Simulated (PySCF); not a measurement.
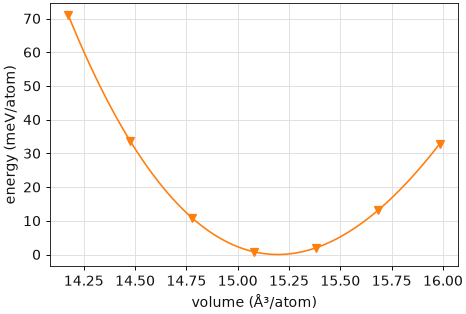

The picture above shows the energy against volume for Pt, space group Fm-3m (No. 225).

Structure:
```xyz
1
Lattice="0.0000 1.9609 1.9609 1.9609 0.0000 1.9609 1.9609 1.9609 0.0000" Properties=species:S:1:pos:R:3 pbc="T T T"
Pt    0.0000    0.0000    0.0000
```

Method: periodic DFT in Gaussian orbitals, no spin polarisation; energies at scaled volumes of the given cell, shape and fractions fixed, counted from the fit's minimum, third-order Birch-Murnaghan fit (PySCF 2.14.0). Level: revPBE with D3(BJ).

- k mesh: 5×5×5
- occupations: Fermi–Dirac
- smearing width: 0.05 eV
- potentials: DZVP MOLOPT SR/GTH PBE
- density cutoff: 108 Ha
- program settings: basis Pt DZVP-MOLOPT-SR-GTH-q18

This calculation gives: equilibrium volume 15.20 Å³/atom and bulk modulus 286 GPa.

Now the level changes from revPBE with D3(BJ) to revPBE with D3. What happens?

The equilibrium volume hardly changes (15.20 and 15.19 Å³/atom) and the bulk modulus falls from 286 to 268 GPa (−6.3 %).

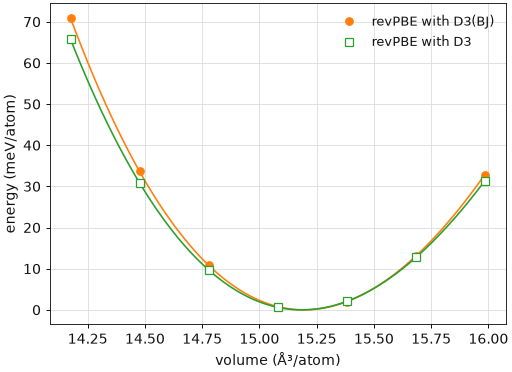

The two results together.

For both, limits of the calculation: coarse k mesh; spin-orbit coupling left out, heavy elements.

V0 and the bulk modulus come from third-order Birch–Murnaghan fits.

Time and hardware: the PySCF run behind this needed 2.7 min (wall time) on 4 threads of AMD EPYC 9R45 (Zen 5). The host was shared with other jobs, which can slow a run.
